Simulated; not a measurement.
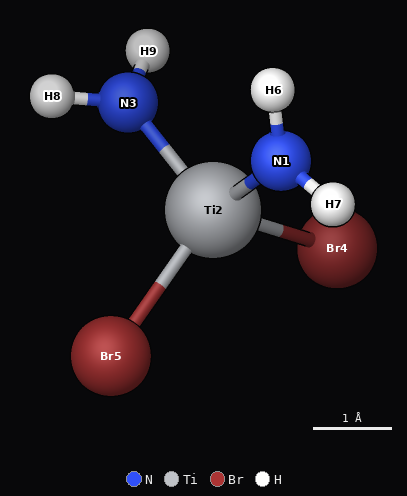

*The structure as given in the input (ball-and-stick view, seen at a tilt; atoms are numbered from 1 in the order of the input). Sticks mark near contacts.*

Bond lengths as drawn: Br–Ti 2.37 Å, H–N 1.01 Å and N–Ti 1.85 Å.

**Run report: TiN2H4Br2, molecular dynamics (part 1 of 3)**

System: TiN2H4Br2.
Method: RKS BLYP/6-31G*.

The geometry comes from this level: PBE0-D4/def2-TZVP. Figures and captions count atoms from 1; the log counts them from 0 in places.

Output
```
Functional definition: BLYP
  name "BLYP"
  cite "Becke, Phys. Rev. A 38, 3098 (1988) doi:10.1103/PhysRevA.38.3098"
  cite "Lee, Yang & Parr, Phys. Rev. B 37, 785 (1988) doi:10.1103/PhysRevB.37.785"
  parameter beta = 0.0042
  parameter a = 0.04918
  parameter b = 0.132
  parameter c = 0.2533
  parameter d = 0.349
  exchange = b88_x(beta = beta)
  correlation = lyp_c(a = a, b = b, c = c, d = d)
1654 factors; their error is unknown
mean field evaluation 1: about -166222.5465 eV, gradient 9.9e1 eV
mean field evaluation 2: about -165908.7454 eV, gradient 3.9e2 eV
mean field evaluation 4: about -166160.9142 eV, gradient 2.3e2 eV
mean field evaluation 8: about -166242.0870 eV, gradient 2.3e-1 eV
mean field -166242.08711171 eV, -6109.2840184214 hartree, gradient 9.1e-6 eV, S^2 0.000000; 0 other end points of the search recorded, 0 dependent functions left out
the calculation of the forces begins
reference -166242.08754285 eV, -6109.2840342656 hartree; 55, 55 occupied and 89, 89 virtual orbitals, 1654 factors
md step     0: t =     0.00 fs  T =  1500.0 K  F+E_penalty+E_count = -166242.08711171 eV  E_kin = 1.357230 eV  conserved = -166240.72988172 eV  (51 SCF iters)
these checks for a lower state are left out or cut short: starts, cluster_reference, orbital_swaps, neighbouring_geometries, increment
1654 factors; their error is unknown
mean field evaluation 16: about -166241.9669 eV, gradient 7.8e-5 eV
mean field -166241.96688934 eV, -6109.2796003309 hartree, gradient 5.8e-6 eV, S^2 0.000000; 0 other end points of the search recorded, 0 dependent functions left out
the calculation of the forces begins
reference -166241.96731985 eV, -6109.2796161521 hartree; 55, 55 occupied and 89, 89 virtual orbitals, 1654 factors
md step     1: t =     0.50 fs  T =  1369.1 K  F+E_penalty+E_count = -166241.96688934 eV  E_kin = 1.238814 eV  conserved = -166240.72807528 eV  (35 SCF iters)
[... from here on the SCF iterations and repeated set-up lines of each step are left out, up to the last step ...]
md step     2: t =     1.00 fs  T =  1145.2 K  F+E_penalty+E_count = -166241.75711964 eV  E_kin = 1.036174 eV  conserved = -166240.72094546 eV  (34 SCF iters)
md step     3: t =     1.50 fs  T =   950.4 K  F+E_penalty+E_count = -166241.57240578 eV  E_kin = 0.859904 eV  conserved = -166240.71250199 eV  (34 SCF iters)
md step     4: t =     2.00 fs  T =   914.8 K  F+E_penalty+E_count = -166241.53857614 eV  E_kin = 0.827735 eV  conserved = -166240.71084088 eV  (34 SCF iters)
md step     5: t =     2.50 fs  T =  1063.3 K  F+E_penalty+E_count = -166241.67981711 eV  E_kin = 0.962052 eV  conserved = -166240.71776543 eV  (35 SCF iters)
md step     6: t =     3.00 fs  T =  1291.2 K  F+E_penalty+E_count = -166241.89435262 eV  E_kin = 1.168284 eV  conserved = -166240.72606871 eV  (35 SCF iters)
md step     7: t =     3.50 fs  T =  1462.4 K  F+E_penalty+E_count = -166242.05290793 eV  E_kin = 1.323202 eV  conserved = -166240.72970585 eV  (35 SCF iters)
md step     8: t =     4.00 fs  T =  1503.8 K  F+E_penalty+E_count = -166242.08926652 eV  E_kin = 1.360672 eV  conserved = -166240.72859466 eV  (34 SCF iters)
md step     9: t =     4.50 fs  T =  1419.3 K  F+E_penalty+E_count = -166242.00947232 eV  E_kin = 1.284233 eV  conserved = -166240.72523929 eV  (36 SCF iters)
md step    10: t =     5.00 fs  T =  1256.2 K  F+E_penalty+E_count = -166241.85830079 eV  E_kin = 1.136648 eV  conserved = -166240.72165282 eV  (36 SCF iters)
md step    11: t =     5.50 fs  T =  1071.5 K  F+E_penalty+E_count = -166241.68832516 eV  E_kin = 0.969551 eV  conserved = -166240.71877426 eV  (36 SCF iters)
md step    12: t =     6.00 fs  T =   913.9 K  F+E_penalty+E_count = -166241.54375754 eV  E_kin = 0.826900 eV  conserved = -166240.71685733 eV  (36 SCF iters)
md step    13: t =     6.50 fs  T =   816.8 K  F+E_penalty+E_count = -166241.45493770 eV  E_kin = 0.739059 eV  conserved = -166240.71587829 eV  (37 SCF iters)
md step    14: t =     7.00 fs  T =   797.8 K  F+E_penalty+E_count = -166241.43766409 eV  E_kin = 0.721899 eV  conserved = -166240.71576476 eV  (35 SCF iters)
md step    15: t =     7.50 fs  T =   859.1 K  F+E_penalty+E_count = -166241.49381288 eV  E_kin = 0.777325 eV  conserved = -166240.71648775 eV  (36 SCF iters)
md step    16: t =     8.00 fs  T =   987.7 K  F+E_penalty+E_count = -166241.61172194 eV  E_kin = 0.893650 eV  conserved = -166240.71807163 eV  (36 SCF iters)
md step    17: t =     8.50 fs  T =  1155.6 K  F+E_penalty+E_count = -166241.76615862 eV  E_kin = 1.045624 eV  conserved = -166240.72053488 eV  (36 SCF iters)
md step    18: t =     9.00 fs  T =  1320.8 K  F+E_penalty+E_count = -166241.91882216 eV  E_kin = 1.195080 eV  conserved = -166240.72374266 eV  (35 SCF iters)
md step    19: t =     9.50 fs  T =  1430.8 K  F+E_penalty+E_count = -166242.02170889 eV  E_kin = 1.294576 eV  conserved = -166240.72713253 eV  (36 SCF iters)
md step    20: t =    10.00 fs  T =  1434.6 K  F+E_penalty+E_count = -166242.02738886 eV  E_kin = 1.298032 eV  conserved = -166240.72935692 eV  (36 SCF iters)
md step    21: t =    10.50 fs  T =  1306.9 K  F+E_penalty+E_count = -166241.91078432 eV  E_kin = 1.182538 eV  conserved = -166240.72824653 eV  (36 SCF iters)
md step    22: t =    11.00 fs  T =  1081.5 K  F+E_penalty+E_count = -166241.70075101 eV  E_kin = 0.978529 eV  conserved = -166240.72222178 eV  (36 SCF iters)
md step    23: t =    11.50 fs  T =   866.2 K  F+E_penalty+E_count = -166241.49759613 eV  E_kin = 0.783760 eV  conserved = -166240.71383638 eV  (36 SCF iters)
md step    24: t =    12.00 fs  T =   793.3 K  F+E_penalty+E_count = -166241.42840712 eV  E_kin = 0.717797 eV  conserved = -166240.71060974 eV  (34 SCF iters)
md step    25: t =    12.50 fs  T =   909.9 K  F+E_penalty+E_count = -166241.53968785 eV  E_kin = 0.823254 eV  conserved = -166240.71643419 eV  (35 SCF iters)
md step    26: t =    13.00 fs  T =  1127.8 K  F+E_penalty+E_count = -166241.74568936 eV  E_kin = 1.020439 eV  conserved = -166240.72525064 eV  (35 SCF iters)
md step    27: t =    13.50 fs  T =  1305.5 K  F+E_penalty+E_count = -166241.91096965 eV  E_kin = 1.181203 eV  conserved = -166240.72976686 eV  (35 SCF iters)
md step    28: t =    14.00 fs  T =  1356.3 K  F+E_penalty+E_count = -166241.95622204 eV  E_kin = 1.227219 eV  conserved = -166240.72900320 eV  (24 SCF iters)
md step    29: t =    14.50 fs  T =  1276.9 K  F+E_penalty+E_count = -166241.88095769 eV  E_kin = 1.155359 eV  conserved = -166240.72559903 eV  (36 SCF iters)
md step    30: t =    15.00 fs  T =  1113.6 K  F+E_penalty+E_count = -166241.72947950 eV  E_kin = 1.007605 eV  conserved = -166240.72187474 eV  (36 SCF iters)
md step    31: t =    15.50 fs  T =   924.9 K  F+E_penalty+E_count = -166241.55575247 eV  E_kin = 0.836856 eV  conserved = -166240.71889601 eV  (36 SCF iters)
md step    32: t =    16.00 fs  T =   760.6 K  F+E_penalty+E_count = -166241.40516995 eV  E_kin = 0.688246 eV  conserved = -166240.71692398 eV  (37 SCF iters)
md step    33: t =    16.50 fs  T =   655.2 K  F+E_penalty+E_count = -166241.30875564 eV  E_kin = 0.592844 eV  conserved = -166240.71591208 eV  (36 SCF iters)
md step    34: t =    17.00 fs  T =   626.6 K  F+E_penalty+E_count = -166241.28275746 eV  E_kin = 0.566988 eV  conserved = -166240.71576969 eV  (37 SCF iters)
md step    35: t =    17.50 fs  T =   677.6 K  F+E_penalty+E_count = -166241.32952104 eV  E_kin = 0.613066 eV  conserved = -166240.71645526 eV  (36 SCF iters)
md step    36: t =    18.00 fs  T =   795.8 K  F+E_penalty+E_count = -166241.43806470 eV  E_kin = 0.720088 eV  conserved = -166240.71797628 eV  (36 SCF iters)
md step    37: t =    18.50 fs  T =   954.9 K  F+E_penalty+E_count = -166241.58429132 eV  E_kin = 0.863969 eV  conserved = -166240.72032274 eV  (36 SCF iters)
md step    38: t =    19.00 fs  T =  1114.7 K  F+E_penalty+E_count = -166241.73188337 eV  E_kin = 1.008560 eV  conserved = -166240.72332290 eV  (36 SCF iters)
md step    39: t =    19.50 fs  T =  1226.4 K  F+E_penalty+E_count = -166241.83607118 eV  E_kin = 1.109648 eV  conserved = -166240.72642303 eV  (36 SCF iters)
md step    40: t =    20.00 fs  T =  1243.3 K  F+E_penalty+E_count = -166241.85344632 eV  E_kin = 1.124984 eV  conserved = -166240.72846186 eV  (36 SCF iters)
md step    41: t =    20.50 fs  T =  1141.5 K  F+E_penalty+E_count = -166241.76056904 eV  E_kin = 1.032851 eV  conserved = -166240.72771825 eV  (36 SCF iters)
md step    42: t =    21.00 fs  T =   946.4 K  F+E_penalty+E_count = -166241.57917124 eV  E_kin = 0.856294 eV  conserved = -166240.72287735 eV  (24 SCF iters)
md step    43: t =    21.50 fs  T =   747.0 K  F+E_penalty+E_count = -166241.39143478 eV  E_kin = 0.675904 eV  conserved = -166240.71553058 eV  (36 SCF iters)
md step    44: t =    22.00 fs  T =   661.5 K  F+E_penalty+E_count = -166241.31012439 eV  E_kin = 0.598525 eV  conserved = -166240.71159947 eV  (35 SCF iters)
md step    45: t =    22.50 fs  T =   747.6 K  F+E_penalty+E_count = -166241.39208183 eV  E_kin = 0.676460 eV  conserved = -166240.71562140 eV  (35 SCF iters)
md step    46: t =    23.00 fs  T =   943.6 K  F+E_penalty+E_count = -166241.57750615 eV  E_kin = 0.853815 eV  conserved = -166240.72369079 eV  (35 SCF iters)
md step    47: t =    23.50 fs  T =  1121.7 K  F+E_penalty+E_count = -166241.74367078 eV  E_kin = 1.014919 eV  conserved = -166240.72875129 eV  (34 SCF iters)
md step    48: t =    24.00 fs  T =  1189.7 K  F+E_penalty+E_count = -166241.80522574 eV  E_kin = 1.076455 eV  conserved = -166240.72877034 eV  (35 SCF iters)
md step    49: t =    24.50 fs  T =  1132.4 K  F+E_penalty+E_count = -166241.75046767 eV  E_kin = 1.024637 eV  conserved = -166240.72583062 eV  (37 SCF iters)
these checks for a lower state are left out or cut short: starts, cluster_reference, orbital_swaps, neighbouring_geometries, increment
1654 factors; their error is unknown
mean field -166241.61620491 eV, -6109.2667129157 hartree, gradient 9.9e-6 eV, S^2 0.000000; 0 other end points of the search recorded, 0 dependent functions left out
the calculation of the forces begins
reference -166241.61663793 eV, -6109.2667288291 hartree; 55, 55 occupied and 89, 89 virtual orbitals, 1654 factors
1654 factors; their error is unknown
mean field -166241.61620491 eV, -6109.2667129157 hartree, gradient 1.6e-5 eV, S^2 0.000000; 1 other end points of the search recorded, 0 dependent functions left out
the calculation of the forces begins
reference -166241.61663793 eV, -6109.2667288291 hartree; 55, 55 occupied and 89, 89 virtual orbitals, 1654 factors
md step    50: t =    25.00 fs  T =   988.0 K  F+E_penalty+E_count = -166241.61620491 eV  E_kin = 0.893940 eV  conserved = -166240.72226512 eV  (25 SCF iters)
```

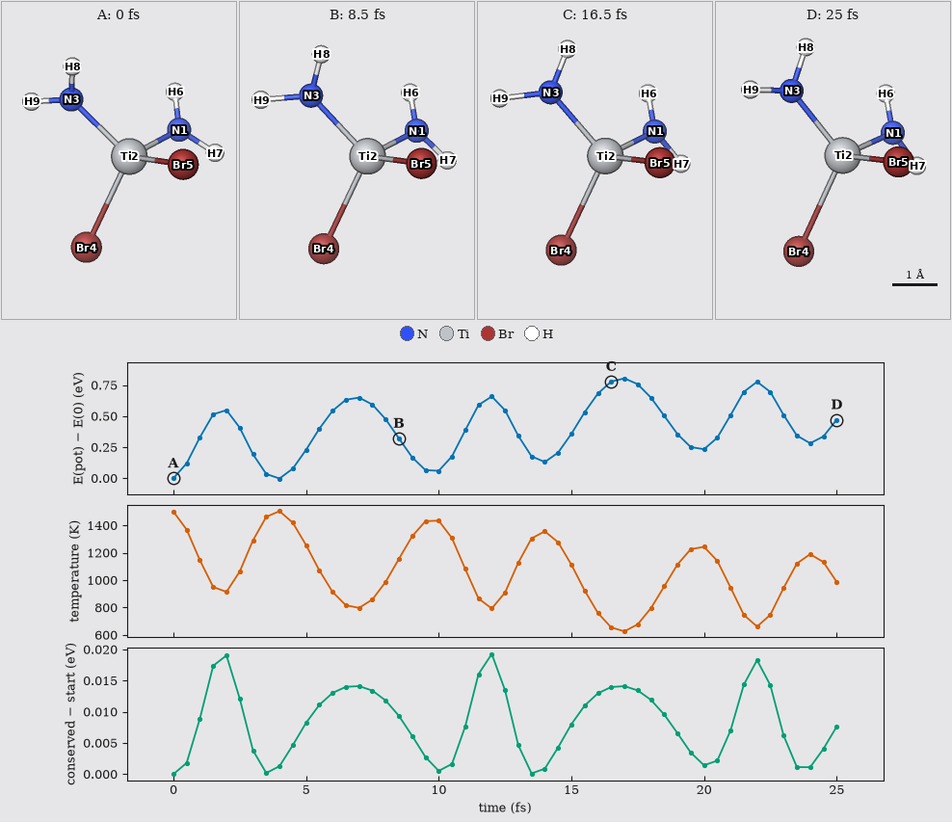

*Frames of the molecular dynamics (ball-and-stick, seen at a tilt) above the curves, on which the letters mark them.*

The trajectory kept here has 51 frames over 25 fs. The temperature starts at 1500 K, ranges from 627 to 1504 K and averages 988 K over the second half. The potential energy ends 0.471 eV above its first value. The conserved quantity stays within 0.019 eV. After an unweighted best fit of the last frame on the first, the root-mean-square displacement is 0.44 Å, and H9 has moved furthest (0.94 Å).

```
Total energy: -166241.61663793 eV, -6109.2667288291 hartree
Atom 0 at    -0.981845     0.868457    -0.969322 Å, force    -0.859493    -0.014794     0.696837 eV/Å
Atom 1 at     0.419722    -0.270396    -0.314789 Å, force    -0.689210     0.055282     0.095607 eV/Å
Atom 2 at     0.405456    -0.218112     1.592852 Å, force     0.728813    -1.236143     1.598375 eV/Å
Atom 3 at    -0.047929    -2.450017    -1.491945 Å, force     0.344787     0.747211     0.566501 eV/Å
Atom 4 at     2.599836     0.696347    -0.755350 Å, force    -0.074048    -0.085287    -0.265171 eV/Å
Atom 5 at    -1.769600     1.284661    -0.344114 Å, force     1.476359    -0.743288    -1.405312 eV/Å
Atom 6 at    -1.264929     0.794138    -1.983222 Å, force     0.100914     0.270272     1.077820 eV/Å
Atom 7 at     0.248479     0.659078     2.130607 Å, force    -0.024366    -0.186814    -0.477690 eV/Å
Atom 8 at     0.869397    -0.894962     2.331947 Å, force    -1.003755     1.193561    -1.886968 eV/Å
Dipole moment:    -0.545775     0.416298     0.593740 e Å
```

Trajectory as extended XYZ (Å, eV, eV/Å), 51 frames, from step=0 to step=50
```
9
Properties=species:S:1:pos:R:3:forces:R:3 step=0 time_fs=0.0 energy=-166242.08711 temperature=1500.0
N    -0.8958    0.9296   -0.8837   -0.0057  -0.0071   0.0579
Ti    0.4078   -0.2711   -0.3422    0.2272  -0.1646  -0.1250
N     0.1917   -0.4538    1.4841   -0.0930   0.0882  -0.0516
Br    0.0417   -2.3517   -1.4096   -0.0883  -0.4839  -0.2440
Br    2.5433    0.6337   -0.8149    0.4948   0.2121  -0.1052
H    -1.5772    1.3831   -0.2935   -0.4428   0.3054   0.3296
H    -1.0052    1.2141   -1.8491   -0.0984   0.2023  -0.6009
H     0.7204    0.0669    2.1718    0.3232   0.3060   0.4456
H    -0.3381   -1.1974    1.9201   -0.3170  -0.4585   0.2935
9
Properties=species:S:1:pos:R:3:forces:R:3 step=1 time_fs=0.5 energy=-166241.96689 temperature=1369.1
N    -0.8974    0.9290   -0.8847    0.9179  -0.7415  -0.0407
Ti    0.4081   -0.2705   -0.3424    0.2298  -0.1999  -0.0745
N     0.1955   -0.4505    1.4887    0.7689   1.4341  -1.2720
Br    0.0398   -2.3537   -1.4113   -0.0778  -0.4344  -0.2111
Br    2.5442    0.6349   -0.8136    0.4807   0.2094  -0.1099
H    -1.5647    1.3657   -0.3085   -1.2898   0.8577   1.0724
H    -1.0096    1.1950   -1.8401   -0.1681   0.3761  -1.2414
H     0.7028    0.0815    2.1694    0.5881   0.6204   0.6823
H    -0.2923   -1.1700    1.9181   -1.4497  -2.1220   1.1949
9
Properties=species:S:1:pos:R:3:forces:R:3 step=2 time_fs=1.0 energy=-166241.75712 temperature=1145.2
N    -0.8989    0.9283   -0.8857    1.7968  -1.3870  -0.2030
Ti    0.4083   -0.2699   -0.3425    0.2291  -0.2368  -0.0227
N     0.1994   -0.4471    1.4930    1.6558   2.9394  -2.5033
Br    0.0380   -2.3557   -1.4131   -0.0668  -0.3864  -0.1800
Br    2.5451    0.6360   -0.8122    0.4680   0.2071  -0.1151
H    -1.5553    1.3503   -0.3209   -2.0966   1.3668   1.7689
H    -1.0143    1.1767   -1.8340   -0.2344   0.5050  -1.7731
H     0.6865    0.0976    2.1686    0.7717   0.8788   0.8387
H    -0.2500   -1.1478    1.9189   -2.5236  -3.8868   2.1895
9
Properties=species:S:1:pos:R:3:forces:R:3 step=3 time_fs=1.5 energy=-166241.57241 temperature=950.4
N    -0.9000    0.9273   -0.8867    2.4218  -1.8003  -0.3609
Ti    0.4086   -0.2693   -0.3427    0.2264  -0.2759   0.0291
N     0.2036   -0.4431    1.4969    2.2342   4.0898  -3.3823
Br    0.0361   -2.3578   -1.4148   -0.0556  -0.3417  -0.1518
Br    2.5460    0.6371   -0.8109    0.4580   0.2056  -0.1211
H    -1.5509    1.3382   -0.3291   -2.6669   1.7100   2.2455
H    -1.0196    1.1597   -1.8321   -0.2862   0.5700  -2.0912
H     0.6721    0.1157    2.1698    0.8493   1.0366   0.8844
H    -0.2138   -1.1349    1.9250   -3.1810  -5.1941   2.9481
9
Properties=species:S:1:pos:R:3:forces:R:3 step=4 time_fs=2.0 energy=-166241.53858 temperature=914.8
N    -0.9008    0.9260   -0.8879    2.6033  -1.8726  -0.4340
Ti    0.4089   -0.2687   -0.3429    0.2235  -0.3173   0.0792
N     0.2081   -0.4384    1.5002    2.2280   4.3276  -3.5218
Br    0.0342   -2.3598   -1.4165   -0.0445  -0.3016  -0.1270
Br    2.5469    0.6383   -0.8096    0.4512   0.2051  -0.1280
H    -1.5529    1.3302   -0.3319   -2.8230   1.7855   2.3496
H    -1.0256    1.1440   -1.8352   -0.3132   0.5658  -2.1238
H     0.6598    0.1364    2.1732    0.8163   1.0635   0.8082
H    -0.1852   -1.1344    1.9382   -3.1416  -5.4560   3.0976
9
Properties=species:S:1:pos:R:3:forces:R:3 step=5 time_fs=2.5 energy=-166241.67982 temperature=1063.3
N    -0.9011    0.9244   -0.8890    2.2807  -1.5945  -0.3900
Ti    0.4092   -0.2682   -0.3430    0.2214  -0.3612   0.1270
N     0.2131   -0.4329    1.5029    1.6769   3.5292  -2.8236
Br    0.0324   -2.3619   -1.4183   -0.0338  -0.2664  -0.1058
Br    2.5478    0.6394   -0.8082    0.4478   0.2055  -0.1358
H    -1.5616    1.3264   -0.3291   -2.5103   1.5738   2.0401
H    -1.0323    1.1297   -1.8435   -0.3096   0.5029  -1.8624
H     0.6494    0.1596    2.1785    0.6879   0.9519   0.6212
H    -0.1641   -1.1469    1.9587   -2.4611  -4.5412   2.5294
```

The run behind this (9 atoms in its input) took 2.1 min on 4 threads of Arm Neoverse V1. Launch command: `dft run in.yaml --threads 4 --pin off --events-out ev --progress --plain --max-ram 11315MiB`. The host was shared with other jobs. The program was a development build.
